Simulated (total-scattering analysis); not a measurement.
# Structure factor of glassy 25SiO₂–55TiO₂–20Na₂O (mol %)

501 atoms of glassy 25SiO₂–55TiO₂–20Na₂O (mol %) at 300 K were simulated by classical molecular dynamics, Morse and Coulomb pair potential with partial charges (Pedone, Malavasi, Menziani, Cormack and Segre, J. Phys. Chem. B 110, 11780 (2006)). The density is 2.67 g/cm³. All curves are averages over 8.0 ps. How it was made: 501 atoms placed at random at 3.04 g/cm³, melted at 3500 K for 8 ps, cooled at 100 K/ps. So fast a quench leaves no time for crystals.

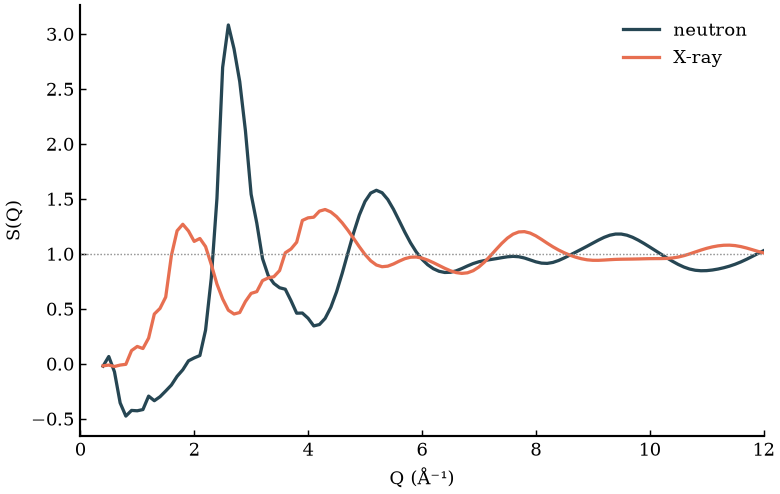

The X-ray curve is highest at Q = 4.28 Å⁻¹ (S ≈ 1.4), the neutron curve at 2.60 Å⁻¹ (S ≈ 3.1). The two differ because they weigh the pairs of atoms differently: Ti–O counts for 30 % with X-rays (at Q = 0, by the numbers of electrons) and −32 % with neutrons, O–O for 18 % and 89 %. Ti scatters neutrons with a negative length, so its pairs with other elements enter the neutron curve upside down. The first clear peak of the X-ray curve, at 1.78 Å⁻¹, stands for a repeat length of 2π/Q = 3.53 Å. Beyond 6 Å⁻¹ the maxima of the X-ray curve follow one another every 3.47 Å⁻¹ or so. Such a ripple comes from one sharp distance of about 2π/3.47 = 1.8 Å: the nearest Ti–O pairs, 1.80 Å apart.

The run (LAMMPS, dynamics of 27602 steps in all, Na66Ti92Si42O301, 501 atoms) took 50 s on 1 thread of AMD EPYC 9R45 (Zen 5), shared host.
